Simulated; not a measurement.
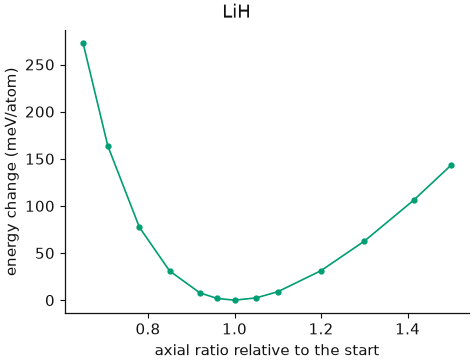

The picture above shows the energy change against relative axial ratio for LiH, space group Fm-3m (No. 225).

The given structure:
```
CELL_PARAMETERS angstrom
0.00000 2.03250 2.03250
2.03250 0.00000 2.03250
2.03250 2.03250 0.00000
ATOMIC_POSITIONS crystal
Li 0.00000 0.00000 0.00000
H 0.50000 0.50000 0.50000
```

Computed with an electronic-structure code: deformation of a crystal at fixed volume, lengths along the axis scaled against those across it, fractional coordinates fixed, by plane-wave density functional theory with PAW datasets, free energies less that of the undisturbed cell; scalar-relativistic. Level: r2SCAN, no spin polarisation.

```tsv
setting	value
wave cutoff	500 eV
k mesh	10×10×10
occupations	Gaussian
smearing width	0.05 eV
k shift	(0, 0, 0) (mesh steps)
start	as given
path	tetragonal
axis direction	(0, 0, 1) (Cartesian unit vector)
```

> Where does the curve of the energy change have its lowest point?

The lowest computed point is at relative axial ratio 1.000 (0 meV/atom).

Note: reference crystal is not relaxed.

Timing: 13 of the runs behind this (r2SCAN single point; inputs of 2 atoms) needed 1.3 to 3.1 s of wall time each (median 2.4 s), on one thread of virtual AMD Turin (Zen 5). The hosts were shared with other jobs. The program was a development build.
